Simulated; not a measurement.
# CH6BrSi2: molecular dynamics (part 1 of 3)

The run: molecular dynamics of CH6BrSi2, multiplicity 2, SMILES C[Si]([SiH3])Br. Method and program: ROKS r2SCAN-d4/def2-SVP.

The geometry comes from this level: PBE0-D4/def2-TZVP. Figures and captions count atoms from 1; the log counts them from 0 in places.

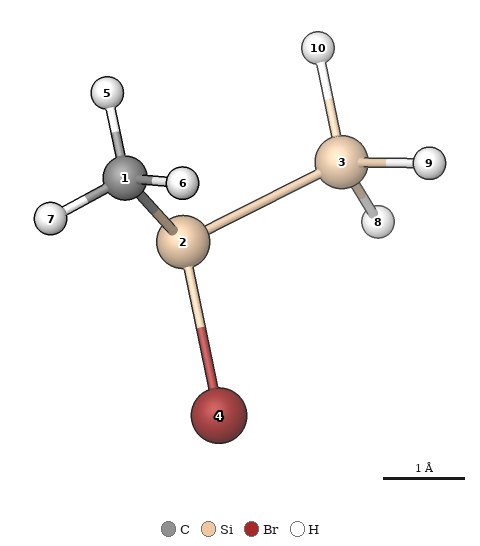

The starting structure (ball-and-stick view, seen at a tilt; atoms are numbered from 1 in the order of the input). Bond lengths as drawn: Br–Si 2.24 Å, C–H 1.09 Å, C–Si 1.87 Å, H–Si 1.48 to 1.49 Å and Si–Si 2.34 Å.

**Input**
```yaml
crystal:
  periodic: [false, false, false]
  atoms:
    - {symbol: C, position_ang: [-0.702038, 1.408953, -0.821042]}
    - {symbol: Si, position_ang: [-0.398985, -0.438169, -0.741539]}
    - {symbol: Si, position_ang: [1.186140, -1.117643, 0.836224]}
    - {symbol: Br, position_ang: [-2.335765, -1.453222, -0.257093]}
    - {symbol: H, position_ang: [0.231788, 1.928212, -1.051613]}
    - {symbol: H, position_ang: [-1.079998, 1.775432, 0.137510]}
    - {symbol: H, position_ang: [-1.434333, 1.646405, -1.595087]}
    - {symbol: H, position_ang: [1.307399, -2.596808, 0.788100]}
    - {symbol: H, position_ang: [0.810951, -0.699970, 2.216418]}
    - {symbol: H, position_ang: [2.498041, -0.504391, 0.490923]}
basis:
  gaussian: {orbitals: def2-SVP}
magnetization: {spin_polarized: false, initial_magnetization: 1}
hamiltonian: {xc: {name: r2SCAN}, dispersion: d4}
md: {timestep: 1 fs, n_steps: 50, ensemble: nvt_langevin, temperature: 700, initial_velocities: maxwell_boltzmann, friction: 0.01, seed: 534}
```

Run on 2 CPU threads, shared host.

Launch command:
```bash
dft run in.yaml --threads 2 --pin off --events-out ev --progress --plain --max-ram 22528MiB --backend cpu
```

**The program's output**
```
Functional definition: r2SCAN
  name "r2SCAN"
  cite "Furness, Kaplan, Ning, Perdew & Sun, J. Phys. Chem. Lett. 11, 8208 (2020) doi:10.1021/acs.jpclett.0c02405"
  cite "Furness, Kaplan, Ning, Perdew & Sun, J. Phys. Chem. Lett. 11, 9248 (2020) doi:10.1021/acs.jpclett.0c03077"
  parent r2scan
  parameter k0 = 0.174
  parameter k1 = 0.065
  parameter a1 = 4.9479
  exchange = r2scan_x(k0 = k0, k1 = k1, a1 = a1)
  correlation = r2scan_c
1243 factors; their error is unknown
mean field evaluation 1: about -86914.5763 eV, gradient 4.7e1 eV
mean field evaluation 2: about -86906.6422 eV, gradient 6.3e1 eV
mean field evaluation 4: about -86920.2121 eV, gradient 3.3e0 eV
mean field evaluation 8: about -86920.1218 eV, gradient 1.7e-1 eV
mean field evaluation 16: about -86920.1219 eV, gradient 2.3e-5 eV
mean field -86920.12186054 eV, -3194.2555618001 hartree, gradient 2.3e-5 eV, S^2 0.750000; 0 other end points of the search recorded, 0 dependent functions left out
the calculation of the forces begins
reference -86920.12187228 eV, -3194.2555622316 hartree; 38, 37 occupied and 74, 75 virtual orbitals, 1243 factors
md step     0: t =     0.00 fs  T =   630.0 K  F+E_penalty+E_count = -86920.18493072 eV  E_kin = 0.814338 eV  (33 SCF iters)
these checks for a lower state are left out or cut short: starts, cluster_reference, orbital_swaps, neighbouring_geometries, increment
1243 factors; their error is unknown
mean field -86920.03061952 eV, -3194.2522087545 hartree, gradient 1.7e-5 eV, S^2 0.750000; 0 other end points of the search recorded, 0 dependent functions left out
the calculation of the forces begins
reference -86920.03063118 eV, -3194.2522091829 hartree; 38, 37 occupied and 74, 75 virtual orbitals, 1243 factors
md step     1: t =     1.00 fs  T =   499.6 K  F+E_penalty+E_count = -86920.09381204 eV  E_kin = 0.645742 eV  (31 SCF iters, 3 dispersion substeps)
[... from here on the SCF iterations and repeated set-up lines of each step are left out, up to the last step ...]
md step     2: t =     2.00 fs  T =   438.0 K  F+E_penalty+E_count = -86919.99096436 eV  E_kin = 0.566216 eV  (31 SCF iters, 3 dispersion substeps)
md step     3: t =     3.00 fs  T =   382.3 K  F+E_penalty+E_count = -86919.99417831 eV  E_kin = 0.494199 eV  (31 SCF iters, 3 dispersion substeps)
md step     4: t =     4.00 fs  T =   407.6 K  F+E_penalty+E_count = -86920.04002367 eV  E_kin = 0.526919 eV  (31 SCF iters, 3 dispersion substeps)
md step     5: t =     5.00 fs  T =   397.1 K  F+E_penalty+E_count = -86920.00804255 eV  E_kin = 0.513308 eV  (31 SCF iters, 3 dispersion substeps)
md step     6: t =     6.00 fs  T =   379.0 K  F+E_penalty+E_count = -86919.90982619 eV  E_kin = 0.489862 eV  (31 SCF iters, 3 dispersion substeps)
md step     7: t =     7.00 fs  T =   346.6 K  F+E_penalty+E_count = -86919.82150002 eV  E_kin = 0.448065 eV  (31 SCF iters, 3 dispersion substeps)
md step     8: t =     8.00 fs  T =   323.6 K  F+E_penalty+E_count = -86919.79614100 eV  E_kin = 0.418318 eV  (31 SCF iters, 3 dispersion substeps)
md step     9: t =     9.00 fs  T =   375.0 K  F+E_penalty+E_count = -86919.84083713 eV  E_kin = 0.484699 eV  (31 SCF iters, 3 dispersion substeps)
md step    10: t =    10.00 fs  T =   460.9 K  F+E_penalty+E_count = -86919.90141449 eV  E_kin = 0.595823 eV  (31 SCF iters, 3 dispersion substeps)
md step    11: t =    11.00 fs  T =   457.8 K  F+E_penalty+E_count = -86919.89755293 eV  E_kin = 0.591783 eV  (31 SCF iters, 3 dispersion substeps)
md step    12: t =    12.00 fs  T =   396.4 K  F+E_penalty+E_count = -86919.79787417 eV  E_kin = 0.512362 eV  (31 SCF iters, 3 dispersion substeps)
md step    13: t =    13.00 fs  T =   327.2 K  F+E_penalty+E_count = -86919.71042624 eV  E_kin = 0.422891 eV  (31 SCF iters, 3 dispersion substeps)
md step    14: t =    14.00 fs  T =   421.3 K  F+E_penalty+E_count = -86919.74193681 eV  E_kin = 0.544588 eV  (31 SCF iters, 3 dispersion substeps)
md step    15: t =    15.00 fs  T =   447.2 K  F+E_penalty+E_count = -86919.77074416 eV  E_kin = 0.578097 eV  (31 SCF iters, 3 dispersion substeps)
md step    16: t =    16.00 fs  T =   440.9 K  F+E_penalty+E_count = -86919.70508367 eV  E_kin = 0.569884 eV  (31 SCF iters, 3 dispersion substeps)
md step    17: t =    17.00 fs  T =   337.8 K  F+E_penalty+E_count = -86919.57226516 eV  E_kin = 0.436668 eV  (31 SCF iters, 3 dispersion substeps)
md step    18: t =    18.00 fs  T =   293.0 K  F+E_penalty+E_count = -86919.46385146 eV  E_kin = 0.378753 eV  (31 SCF iters, 3 dispersion substeps)
md step    19: t =    19.00 fs  T =   259.3 K  F+E_penalty+E_count = -86919.45447151 eV  E_kin = 0.335132 eV  (31 SCF iters, 3 dispersion substeps)
md step    20: t =    20.00 fs  T =   360.0 K  F+E_penalty+E_count = -86919.54781672 eV  E_kin = 0.465368 eV  (31 SCF iters, 3 dispersion substeps)
md step    21: t =    21.00 fs  T =   479.3 K  F+E_penalty+E_count = -86919.67715345 eV  E_kin = 0.619560 eV  (35 SCF iters, 3 dispersion substeps)
md step    22: t =    22.00 fs  T =   526.9 K  F+E_penalty+E_count = -86919.71489782 eV  E_kin = 0.681049 eV  (31 SCF iters, 3 dispersion substeps)
md step    23: t =    23.00 fs  T =   424.6 K  F+E_penalty+E_count = -86919.60670110 eV  E_kin = 0.548869 eV  (31 SCF iters, 3 dispersion substeps)
md step    24: t =    24.00 fs  T =   406.6 K  F+E_penalty+E_count = -86919.51614251 eV  E_kin = 0.525608 eV  (31 SCF iters, 3 dispersion substeps)
md step    25: t =    25.00 fs  T =   416.4 K  F+E_penalty+E_count = -86919.57013724 eV  E_kin = 0.538251 eV  (31 SCF iters, 3 dispersion substeps)
md step    26: t =    26.00 fs  T =   480.7 K  F+E_penalty+E_count = -86919.64039508 eV  E_kin = 0.621327 eV  (32 SCF iters, 3 dispersion substeps)
md step    27: t =    27.00 fs  T =   432.8 K  F+E_penalty+E_count = -86919.60927056 eV  E_kin = 0.559446 eV  (32 SCF iters, 3 dispersion substeps)
md step    28: t =    28.00 fs  T =   407.2 K  F+E_penalty+E_count = -86919.52813390 eV  E_kin = 0.526313 eV  (32 SCF iters, 3 dispersion substeps)
md step    29: t =    29.00 fs  T =   360.8 K  F+E_penalty+E_count = -86919.47024455 eV  E_kin = 0.466418 eV  (32 SCF iters, 3 dispersion substeps)
md step    30: t =    30.00 fs  T =   385.0 K  F+E_penalty+E_count = -86919.50188565 eV  E_kin = 0.497594 eV  (32 SCF iters, 3 dispersion substeps)
md step    31: t =    31.00 fs  T =   449.1 K  F+E_penalty+E_count = -86919.61704055 eV  E_kin = 0.580512 eV  (33 SCF iters, 3 dispersion substeps)
md step    32: t =    32.00 fs  T =   562.7 K  F+E_penalty+E_count = -86919.74648337 eV  E_kin = 0.727288 eV  (33 SCF iters, 3 dispersion substeps)
md step    33: t =    33.00 fs  T =   631.0 K  F+E_penalty+E_count = -86919.81490899 eV  E_kin = 0.815688 eV  (33 SCF iters, 3 dispersion substeps)
md step    34: t =    34.00 fs  T =   573.7 K  F+E_penalty+E_count = -86919.79360055 eV  E_kin = 0.741572 eV  (32 SCF iters, 3 dispersion substeps)
md step    35: t =    35.00 fs  T =   585.3 K  F+E_penalty+E_count = -86919.81399770 eV  E_kin = 0.756568 eV  (32 SCF iters, 3 dispersion substeps)
md step    36: t =    36.00 fs  T =   637.1 K  F+E_penalty+E_count = -86919.91926591 eV  E_kin = 0.823458 eV  (31 SCF iters, 3 dispersion substeps)
md step    37: t =    37.00 fs  T =   632.0 K  F+E_penalty+E_count = -86919.96532669 eV  E_kin = 0.816930 eV  (31 SCF iters, 3 dispersion substeps)
md step    38: t =    38.00 fs  T =   590.8 K  F+E_penalty+E_count = -86919.90258032 eV  E_kin = 0.763725 eV  (31 SCF iters, 3 dispersion substeps)
md step    39: t =    39.00 fs  T =   478.3 K  F+E_penalty+E_count = -86919.79609780 eV  E_kin = 0.618200 eV  (32 SCF iters, 3 dispersion substeps)
md step    40: t =    40.00 fs  T =   376.9 K  F+E_penalty+E_count = -86919.72783465 eV  E_kin = 0.487152 eV  (33 SCF iters, 3 dispersion substeps)
md step    41: t =    41.00 fs  T =   441.1 K  F+E_penalty+E_count = -86919.73822696 eV  E_kin = 0.570181 eV  (32 SCF iters, 3 dispersion substeps)
md step    42: t =    42.00 fs  T =   478.5 K  F+E_penalty+E_count = -86919.79946251 eV  E_kin = 0.618472 eV  (32 SCF iters, 3 dispersion substeps)
md step    43: t =    43.00 fs  T =   478.4 K  F+E_penalty+E_count = -86919.82991395 eV  E_kin = 0.618344 eV  (34 SCF iters, 3 dispersion substeps)
md step    44: t =    44.00 fs  T =   445.0 K  F+E_penalty+E_count = -86919.78335658 eV  E_kin = 0.575208 eV  (31 SCF iters, 3 dispersion substeps)
md step    45: t =    45.00 fs  T =   381.6 K  F+E_penalty+E_count = -86919.72858248 eV  E_kin = 0.493289 eV  (31 SCF iters, 3 dispersion substeps)
md step    46: t =    46.00 fs  T =   436.2 K  F+E_penalty+E_count = -86919.77867505 eV  E_kin = 0.563834 eV  (32 SCF iters, 3 dispersion substeps)
md step    47: t =    47.00 fs  T =   528.1 K  F+E_penalty+E_count = -86919.86499704 eV  E_kin = 0.682678 eV  (31 SCF iters, 3 dispersion substeps)
md step    48: t =    48.00 fs  T =   544.5 K  F+E_penalty+E_count = -86919.86943658 eV  E_kin = 0.703775 eV  (31 SCF iters, 3 dispersion substeps)
md step    49: t =    49.00 fs  T =   448.4 K  F+E_penalty+E_count = -86919.77914510 eV  E_kin = 0.579650 eV  (31 SCF iters, 3 dispersion substeps)
these checks for a lower state are left out or cut short: starts, cluster_reference, orbital_swaps, neighbouring_geometries, increment
1243 factors; their error is unknown
mean field -86919.59686980 eV, -3194.2362687462 hartree, gradient 1.0e-5 eV, S^2 0.750000; 0 other end points of the search recorded, 0 dependent functions left out
the calculation of the forces begins
reference -86919.59688167 eV, -3194.2362691827 hartree; 38, 37 occupied and 74, 75 virtual orbitals, 1243 factors
1243 factors; their error is unknown
mean field evaluation 416: about -86914.5668 eV, gradient 4.4e1 eV
mean field -86919.59686980 eV, -3194.2362687462 hartree, gradient 1.2e-5 eV, S^2 0.750000; 1 other end points of the search recorded, 0 dependent functions left out
the calculation of the forces begins
reference -86919.59688167 eV, -3194.2362691827 hartree; 38, 37 occupied and 74, 75 virtual orbitals, 1243 factors
md step    50: t =    50.00 fs  T =   349.8 K  F+E_penalty+E_count = -86919.66014362 eV  E_kin = 0.452151 eV  (35 SCF iters, 3 dispersion substeps)
```

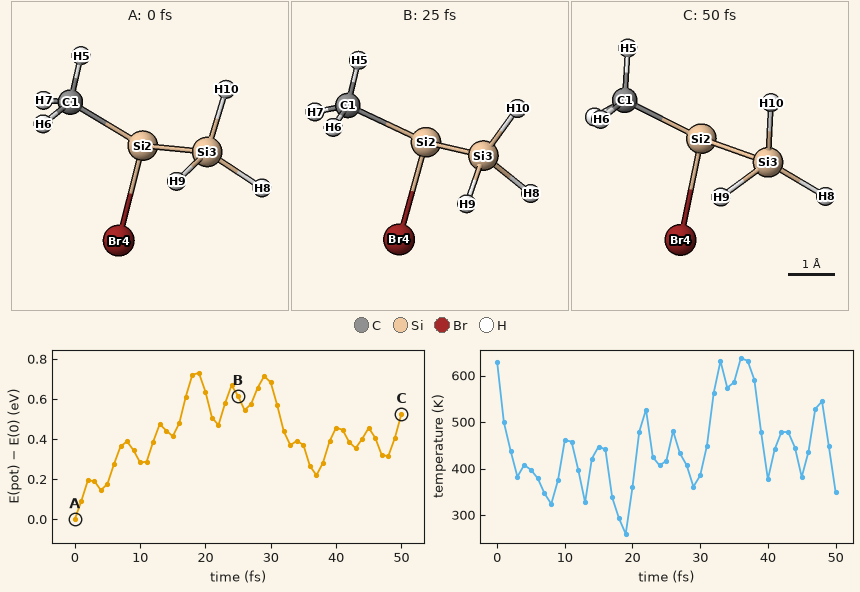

Frames of the molecular dynamics (ball-and-stick, seen at a tilt) above the curves, on which the letters mark them. The trajectory kept here has 51 frames over 50 fs. The temperature starts at 630 K, ranges from 259 to 637 K and averages 482 K over the second half. The potential energy ends 0.525 eV above its first value. After an unweighted best fit of the last frame on the first, the root-mean-square displacement is 0.31 Å.

```
Total energy: -86919.66015550 eV, -3194.2385944528 hartree
Atom 0 at    -0.738643     1.496120    -0.767610 Å, force     0.217012     0.996590     1.797347 eV/Å
Atom 1 at    -0.278168    -0.347834    -0.789316 Å, force    -0.225525    -0.791574     0.409823 eV/Å
Atom 2 at     1.083397    -1.331041     0.974908 Å, force    -0.440417     1.021816    -0.992811 eV/Å
Atom 3 at    -2.198524    -1.501563    -0.184930 Å, force     0.214517     0.295789    -0.303806 eV/Å
Atom 4 at     0.060225     2.169134    -1.247409 Å, force    -1.128954    -0.794857     0.596518 eV/Å
Atom 5 at    -0.973921     1.857881     0.340634 Å, force     0.724108    -0.607307    -1.944892 eV/Å
Atom 6 at    -1.726271     1.577799    -1.259196 Å, force     0.300158     0.120323    -0.301878 eV/Å
Atom 7 at     1.278634    -2.830650     0.837317 Å, force     0.054910     0.629242     0.109181 eV/Å
Atom 8 at     0.197294    -0.862847     2.060162 Å, force    -0.076773    -0.332984     0.527366 eV/Å
Atom 9 at     2.252765    -0.394327     1.027228 Å, force     0.360965    -0.537038     0.103152 eV/Å
Dipole moment:     0.356287     0.278798     0.010908 e Å
```

**Trajectory as extended XYZ (Å, eV, eV/Å), 44 of the 51 frames kept, from step=0 to step=50**
```
10
Properties=species:S:1:pos:R:3:forces:R:3 step=0 time_fs=0.0 energy=-86920.18493 temperature=630.0
C    -0.7020    1.4090   -0.8210    0.0731  -0.1814   0.0124
Si   -0.3990   -0.4382   -0.7415    0.1167  -0.0678  -0.1009
Si    1.1861   -1.1176    0.8362   -0.0515   0.0300  -0.0574
Br   -2.3358   -1.4532   -0.2571   -0.1729  -0.1073   0.0489
H     0.2318    1.9282   -1.0516    0.2504   0.1716  -0.0667
H    -1.0800    1.7754    0.1375   -0.1116   0.1202   0.2691
H    -1.4343    1.6464   -1.5951   -0.2160   0.0862  -0.2216
H     1.3074   -2.5968    0.7881    0.0168  -0.1403   0.0041
H     0.8110   -0.7000    2.2164   -0.0343   0.0362   0.1330
H     2.4980   -0.5044    0.4909    0.1296   0.0527  -0.0210
10
Properties=species:S:1:pos:R:3:forces:R:3 step=1 time_fs=1.0 energy=-86920.09381 temperature=499.6
C    -0.7081    1.4080   -0.8148    0.3177  -1.3507  -1.1612
Si   -0.3994   -0.4395   -0.7496    0.1847  -0.0630  -0.0412
Si    1.1813   -1.1173    0.8406   -0.1465  -0.2698  -0.1597
Br   -2.3317   -1.4512   -0.2557   -0.2324  -0.1469   0.0546
H     0.2131    1.9020   -1.0472    0.8931   0.6263  -0.2037
H    -1.0789    1.7297    0.1089   -0.7068   0.7644   1.9250
H    -1.4379    1.6297   -1.5766   -0.5142   0.2256  -0.5901
H     1.2827   -2.6160    0.7382    0.0106   0.2195   0.1417
H     0.7991   -0.6858    2.2220    0.0231  -0.0684   0.0235
H     2.4917   -0.5141    0.4812    0.1706   0.0630   0.0109
10
Properties=species:S:1:pos:R:3:forces:R:3 step=2 time_fs=2.0 energy=-86919.99096 temperature=438.0
C    -0.7122    1.4070   -0.8095    0.5606  -1.9029  -1.9975
Si   -0.3990   -0.4417   -0.7575    0.2539  -0.0334   0.0109
Si    1.1771   -1.1176    0.8450   -0.2561  -0.4541  -0.2627
Br   -2.3276   -1.4493   -0.2541   -0.2852  -0.1802   0.0600
H     0.2069    1.8880   -1.0489    1.0426   0.8090  -0.2077
H    -1.0852    1.6916    0.1002   -1.0231   1.0978   2.9008
H    -1.4497    1.6155   -1.5608   -0.6040   0.3016  -0.7433
H     1.2579   -2.6285    0.6891    0.0229   0.4534   0.2818
H     0.7854   -0.6743    2.2276    0.0782  -0.1644  -0.0827
H     2.4860   -0.5231    0.4744    0.2103   0.0732   0.0405
10
Properties=species:S:1:pos:R:3:forces:R:3 step=3 time_fs=3.0 energy=-86919.99418 temperature=382.3
C    -0.7144    1.4054   -0.8067    0.3633  -1.7444  -1.6407
Si   -0.3981   -0.4445   -0.7651    0.3170   0.0082   0.0525
Si    1.1728   -1.1181    0.8486   -0.3191  -0.5232  -0.3790
Br   -2.3239   -1.4474   -0.2522   -0.3290  -0.2073   0.0650
H     0.2097    1.8825   -1.0553    0.8234   0.7952  -0.1199
H    -1.0991    1.6644    0.1195   -0.7332   0.9509   2.3813
H    -1.4690    1.6030   -1.5481   -0.4980   0.3326  -0.6859
H     1.2310   -2.6331    0.6418    0.0507   0.5703   0.4125
H     0.7710   -0.6650    2.2310    0.1205  -0.2441  -0.1595
H     2.4836   -0.5302    0.4713    0.2044   0.0619   0.0737
```

The run behind this (10 atoms in its input) took 4.6 min of wall time on 2 threads of AMD EPYC 7R13. The machine was shared, and the program was a development build.
